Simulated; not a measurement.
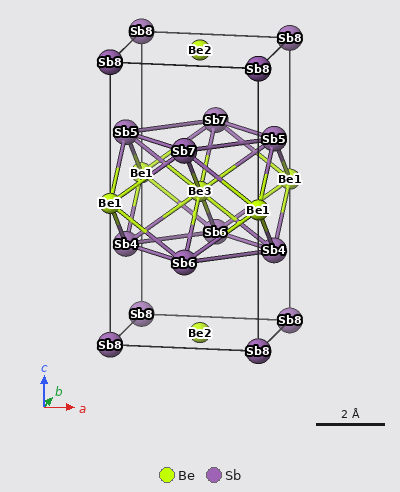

**Figure 1.** The input geometry (ball-and-stick view of the cell of the calculation, seen slightly off an axis; atoms are numbered from 1 in the order of the input). An atom can appear more than once, as a periodic image.

Single-point calculation, with input and output: Be3Sb5

- system: Be3Sb5 (P4/mmm, 8 atoms in the cell)
- method: DFT, PBE, plane waves, PAW, spin-polarised

The structure was made by a generator, so it may or may not be a known phase. Figures and captions count atoms from 1; the log counts them from 0 in places.

The input:
```yaml
crystal:
  lattice:
    - [4.4893889338, 0.0, 0.0]
    - [0.0, 4.4893889338, 0.0]
    - [0.0, 0.0, 8.5597027534]
  atoms:
    - { symbol: Be, position: [0.0, 0.0, 0.5] }
    - { symbol: Be, position: [0.5, 0.5, 0.0] }
    - { symbol: Be, position: [0.5, 0.5, 0.5] }
    - { symbol: Sb, position: [0.0, 0.5, 0.3024128273] }
    - { symbol: Sb, position: [0.0, 0.5, 0.6975871727] }
    - { symbol: Sb, position: [0.5, 0.0, 0.3024128273] }
    - { symbol: Sb, position: [0.5, 0.0, 0.6975871727] }
    - { symbol: Sb, position: [0.0, 0.0, 0.0] }
basis:
  ecutwfc: 420
kpoints:
  mp_grid: { grid: [8, 8, 6] }
hamiltonian:
  xc: pbe
scf:
  occupations: { method: gaussian, width: 0.1 }
output:
  forces: true
  eigenvalues: true
  stress: true
magnetization:
  spin_polarized: true
```

Run on 1 thread of Intel Xeon (Sapphire Rapids), 16 GiB of memory available, shared host.

Run as:
```bash
dft run input.yaml --threads 1 --pin off --max-ram 2560MiB --backend cpu --events-out ev --progress --plain --runs-dir out
```

Log:
```
Engine: dft, x86_64-unknown-linux-gnu
Pseudopotentials: kind: paw
Pseudopotential: Be, paw, valence charge 2, recommended cutoff 420 eV (normal), Be.paw
Pseudopotential: Sb, paw, valence charge 15, recommended cutoff 420 eV (normal), Sb.paw
Functional definition: PBE
  parameter kappa = 0.804
  parameter beta = 0.06672455060314922
  exchange = pbe_x(kappa = kappa, mu = beta*pi^2/3)
  correlation = pbe_c(beta = beta)
Crystal: 8 atoms, lattice volume = 172.517 Å³
Basis set: ecut = 420 eV, 3357 PW (Γ), exchange–correlation on 64×64×120 points (8 copies of the dense FFT grid, shifted against one another)
Bands: 49, of which v1, the nominal top of the filled ones, is band 41 counted from 1 (40 counted from 0)
Symmetry: 16 space group operations
Space group: P4/mmm (ITA 123), of the structure as read, at distance tolerance 5.6e-5 Å
k-points: 60 of 384
Non-local potential: Be, projectors of the file, l = 0: 2, l = 1: 2, l = 2: 1
Non-local potential: Sb, projectors of the file, l = 0: 2, l = 1: 2, l = 2: 2, l = 3: 2
PAW form: soft (Blöchl's): semilocal exchange-correlation on the pseudo side does not see the compensation charge
PAW one-centre angular grid: Be, 110 points (default); XC on 64 Gauss nodes
PAW one-centre angular grid: Sb, 590 points (default); XC on 64 Gauss nodes
Initial density: superposition of atomic densities (chi_scale 0.1, normalization cell, long waves kept (reshape's long-wave potential 0.06 eV rms))
Initial wavefunctions: pseudopotential atomic-orbital guess
Functional: x = pbe(κ = 0.804, μ = 0.2195149727645171), c = pbe(β = 0.06672455060314922)
iter 1 solved again at ethr=3.07e-3 eV; its pass at ethr=3.10e-3 eV (dr2=2.49e0 eV) is discarded
SCF iter   1: F=—  HF=-32695.931670 eV  |F-HF|=—  |Δ(HF+E_count)|=         —  Δρ=8.56e-3 (↑8.56e-3 ↓8.56e-3)  dr2=2.55e0  dr2_m=0.00e0  M=0.000 μB ∫|m|=0.000 μB  β_m=0.30  ethr=3.07e-3  ⟨swp⟩=1.0  Hψ=16157  notcnv=0
preconditioner: auto → Kerker (q_TF=auto, 2.405 Å⁻¹)  [metal: Δε(μ)=0.007 eV  Ē_g=7.037 eV  σ=0.100 eV  W_gap=0.04  n_scr=38 (ndim 8)  ℏωp=15.7 eV  f_vac=0.000  D(μ)=3.40/eV (n_scr^D=16)]
spin=Collinear: Kerker preconditioning applied to the charge; magnetization (m = ρ↑ − ρ↓) channel mixes plain (no charge-response kernel on spin).
SCF iter   2: F=—  HF=-32695.757607 eV  |F-HF|=—  |Δ(HF+E_count)|=   1.74e-1  Δρ=6.54e-3 (↑6.54e-3 ↓6.54e-3)  dr2=1.46e0  dr2_m=0.00e0  M=0.000 μB ∫|m|=0.000 μB  β_m=0.65  ethr=3.07e-3  ⟨swp⟩=1.0  Hψ=2948  notcnv=0
SCF iter   3: F=—  HF=-32690.968465 eV  |F-HF|=—  |Δ(HF+E_count)|=    4.79e0  Δρ=1.90e-2 (↑1.90e-2 ↓1.89e-2)  dr2=2.25e-1  dr2_m=5.63e-1  M=6.107 μB ∫|m|=6.107 μB  ethr=1.80e-3  ⟨swp⟩=2.9  Hψ=4461  notcnv=0  defer=9
Mixer restart at iter 3: flushing history
SCF iter   4: F=—  HF=-32694.654648 eV  |F-HF|=—  |Δ(HF+E_count)|=         —  Δρ=1.46e-2 (↑1.46e-2 ↓1.45e-2)  dr2=3.96e-2  dr2_m=3.35e-1  M=1.403 μB ∫|m|=1.416 μB  β_m=0.65  ethr=2.77e-4  ⟨swp⟩=3.6  Hψ=11370  notcnv=0  defer=236
SCF iter   5: F=—  HF=-32695.289971 eV  |F-HF|=—  |Δ(HF+E_count)|=   6.35e-1  Δρ=7.41e-3 (↑7.41e-3 ↓7.39e-3)  dr2=6.97e-3  dr2_m=8.60e-2  M=0.659 μB ∫|m|=0.671 μB  β_m=0.82  ethr=4.89e-5  ⟨swp⟩=2.2  Hψ=9205  notcnv=0  defer=202
SCF iter   6: F=—  HF=-32695.529061 eV  |F-HF|=—  |Δ(HF+E_count)|=   2.39e-1  Δρ=8.52e-4 (↑6.28e-4 ↓8.52e-4)  dr2=1.47e-3  dr2_m=7.79e-4  M=0.038 μB ∫|m|=0.081 μB  β_m=0.91  ethr=8.60e-6  ⟨swp⟩=2.7  Hψ=11789  notcnv=0  defer=202
Mixer restart at iter 6: flushing history
SCF iter   7: F=—  HF=-32695.532017 eV  |F-HF|=—  |Δ(HF+E_count)|=         —  Δρ=1.06e-4 (↑1.06e-4 ↓1.06e-4)  dr2=2.89e-4  dr2_m=0.00e0  M=0.000 μB ∫|m|=0.000 μB  β_m=0.91  ethr=1.82e-6  ⟨swp⟩=6.0  Hψ=6946  notcnv=0  defer=18
SCF iter   8: F=—  HF=-32695.531970 eV  |F-HF|=—  |Δ(HF+E_count)|=   4.77e-5  Δρ=4.32e-5 (↑4.32e-5 ↓4.32e-5)  dr2=4.47e-5  dr2_m=0.00e0  M=0.000 μB ∫|m|=0.000 μB  β_m=0.95  ethr=3.57e-7  ⟨swp⟩=1.5  Hψ=3553  notcnv=0  defer=24
SCF iter   9: F=—  HF=-32695.531934 eV  |F-HF|=—  |Δ(HF+E_count)|=   3.56e-5  Δρ=1.74e-5 (↑1.74e-5 ↓1.74e-5)  dr2=4.75e-6  dr2_m=0.00e0  M=0.000 μB ∫|m|=0.000 μB  β_m=0.88  ethr=5.52e-8  ⟨swp⟩=2.0  Hψ=3981  notcnv=0  defer=24
SCF iter  10: F=—  HF=-32695.531933 eV  |F-HF|=—  |Δ(HF+E_count)|=   1.25e-6  Δρ=5.24e-6 (↑5.24e-6 ↓5.24e-6)  dr2=3.73e-7  dr2_m=0.00e0  M=0.000 μB ∫|m|=0.000 μB  β_m=0.94  ethr=5.86e-9  ⟨swp⟩=2.0  Hψ=4041  notcnv=0  defer=24
SCF iter  11: F=-32695.531933 eV  HF=-32695.531933 eV  |F-HF|=6.02e-9  |Δ(HF+E_count)|=   3.23e-8  Δρ=8.03e-7 (↑8.03e-7 ↓8.03e-7)  dr2=1.13e-8  dr2_m=0.00e0  M=0.000 μB ∫|m|=0.000 μB  ethr=1.23e-10  ⟨swp⟩=10.0  Hψ=13290  notcnv=0
SCF 1 converged in 11 iterations: F = -32695.531933 eV  dr2 = 1.13e-8
  greatest PAW one-centre occupation: 0.996 electrons in one spin orbital (limit 2), on the Sb atom at site 6 (counted from 0), in its partial waves of l = 2
```

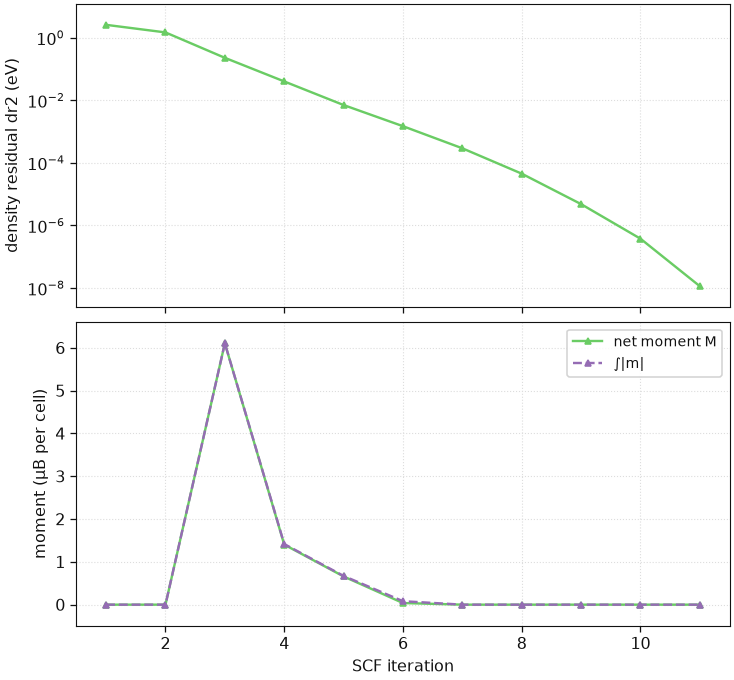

**Figure 2.** Convergence of the self-consistent field: density residual dr2 and magnetic moment against the SCF iteration. The residual falls at every step. The net moment starts and ends at 0.0 μB per cell, with excursions between 0.0 and 6.1 on the way, and ∫|m| falls to zero.

```
SCF converged after 11 iterations
Magnetization: 0.0000 μB (40.5000 up, 40.5000 down)
Absolute magnetization: 0.0000 μB (∫|ρ↑−ρ↓|)
Spin contamination: 0.0000 ħ² per cell (⟨S²⟩ above its minimum at these occupations)
Per-site moments (μB) at R_I (Å): [(0.0, 1.159345654977452), (0.0, 1.3094719103704526), (0.0, 1.159345654977452), (0.0, 1.159345654977452), (0.0, 1.1593456549774521), (0.0, 1.159345654977452), (0.0, 1.1593456549774521), (0.0, 1.3094719103704526)]
Free energy (F): -32695.531933 eV
Harris-Foulkes:  -32695.531933 eV  (|F-HF|=6.02e-9)
Internal energy: -32695.517303 eV  (E = F + TS)
E sigma→0 (E₀):  -32695.524618 eV
Entropy (-TS):   -0.014630 eV (-1.829 meV/atom)
Fermi energy:    10.131358 eV
--- Per-component energies (eV) ---
  E_band       = -796.079915
  E_kinetic    = 1082.434148
  E_local      = -8186.337495  (includes V_loc(G=0)·N_el)
  E_nonlocal   = 1823.119537
  E_hartree    = 3746.617924
  E_xc         = -747.027925
  E_vxc        = -537.898569  (∫ρ·V_xc dr)
  E_paw        = -23052.006746  (= ΣΔE_a)
  E_vpaw       = -2470.635019  (= ΣTr[D̂ρ^β])
  E_aug_tail   = -0.000009  (compensation charges beyond the density's cutoff)
  E_ewald      = -7362.316737
  E_smearing   = -0.014630  (= −TS)
  E_closure    = 0.000000  (closes the sum)
  Σ components = -32695.531933   (vs F -32695.531933, Δ=0.00e0)
--- Forces (eV/Å), atoms counted from 1 ---
  atom   1  Be    -0.00000000     0.00000000     0.00000000
  atom   2  Be     0.00000000    -0.00000000     0.00000000
  atom   3  Be     0.00000000     0.00000000     0.00000000
  atom   4  Sb     0.00000000     0.00000000    -0.00065407
  atom   5  Sb     0.00000000     0.00000000     0.00065407
  atom   6  Sb     0.00000000     0.00000000    -0.00065407
  atom   7  Sb     0.00000000     0.00000000     0.00065407
  atom   8  Sb    -0.00000000    -0.00000000     0.00000000
  max |Σ_I F_I| component: 1.04e-17 eV/Å
--- Stress (GPa, compression-positive) ---
        0.008920       0.000000       0.000000
        0.000000       0.008920       0.000000
        0.000000       0.000000      -0.009835
  P = ⅓ Tr σ = 0.0027 GPa (0.027 kbar)
--- Band table (eV; the first three rows and the last of 120) ---
  k-point 0 ↑: bands = ["-19.2302", "-19.2285", "-19.1720", "-19.1692", "-19.1588", "-19.1361", "-19.1361", "-19.1253", "-19.1253", "-19.1250", "-19.0970", "-19.0970", "-19.0913", "-19.0878", "-19.0878", "-19.0873", "-19.0858", "-19.0520", "-19.0313", "-19.0308", "-18.8156", "-18.7999", "-18.7999", "-18.7634", "-18.7581", "-2.6294", "-1.3172", "0.6470", "2.7210", "3.8737", "5.3536", "5.3536", "5.7673", "6.6417", "7.1175", "7.1175", "8.7534", "8.8648", "8.8648", "9.0337", "9.8337", "10.0541", "11.3686", "11.3686", "12.6424", "12.6810", "13.3537", "13.3537", "13.4587"]
  k-point 1 ↑: bands = ["-19.2301", "-19.2286", "-19.1718", "-19.1693", "-19.1588", "-19.1367", "-19.1367", "-19.1250", "-19.1247", "-19.1247", "-19.0972", "-19.0972", "-19.0912", "-19.0876", "-19.0876", "-19.0873", "-19.0857", "-19.0522", "-19.0313", "-19.0308", "-18.8156", "-18.7999", "-18.7999", "-18.7634", "-18.7581", "-2.5969", "-1.4281", "0.8237", "2.7279", "3.8576", "5.1388", "5.3818", "5.3818", "6.9845", "6.9845", "7.2278", "8.9079", "9.0796", "9.0796", "9.1288", "9.5087", "10.5004", "11.3867", "11.3867", "12.3519", "12.3976", "12.9844", "12.9844", "13.3648"]
  k-point 2 ↑: bands = ["-19.2301", "-19.2286", "-19.1714", "-19.1697", "-19.1587", "-19.1377", "-19.1377", "-19.1252", "-19.1236", "-19.1236", "-19.0975", "-19.0975", "-19.0911", "-19.0873", "-19.0873", "-19.0873", "-19.0854", "-19.0527", "-19.0313", "-19.0308", "-18.8156", "-18.8000", "-18.8000", "-18.7633", "-18.7581", "-2.5177", "-1.6380", "1.1904", "2.7422", "3.8251", "4.3835", "5.4461", "5.4461", "6.7550", "6.7550", "7.7961", "9.0162", "9.3524", "9.5167", "9.5167", "9.6936", "11.0910", "11.4214", "11.4214", "11.6869", "11.8235", "12.3809", "12.3809", "13.1144"]
  k-point 59 ↓: bands = ["-19.1826", "-19.1826", "-19.1701", "-19.1701", "-19.1437", "-19.1380", "-19.1320", "-19.1251", "-19.1251", "-19.1251", "-19.1234", "-19.1234", "-19.0958", "-19.0907", "-19.0873", "-19.0813", "-19.0740", "-19.0740", "-19.0492", "-19.0492", "-18.8138", "-18.8024", "-18.8024", "-18.7596", "-18.7593", "0.0044", "0.0044", "1.1394", "1.1394", "1.1987", "3.2361", "3.4111", "4.4771", "5.3820", "6.6971", "6.6971", "6.9347", "6.9347", "8.3674", "8.5809", "9.7082", "12.9969", "12.9969", "14.0808", "14.5396", "14.6148", "14.8998", "15.0637", "15.2427"]
```

Results in brief:

```csv
quantity,value
outcome,converged
space group (tolerance 0.01 Å),P4/mmm (123)
electrons treated,81
free energy,−32695.5319 eV
Fermi energy,10.131 eV
gap on the k-point mesh,none (metallic)
net moment of the cell,0.00 μB
integrated absolute moment,0.00 μB
pressure,0.00 GPa
largest force (length of the vector),0.001 eV/Å
wall time,24 s
peak memory,0.93 GiB
```

Notes:

Settings chosen away from the usual ones: magnetization set to {"spin_polarized": true}. Warnings of the run: spin is on but no starting moments are given; the state was not tested for a lower one.
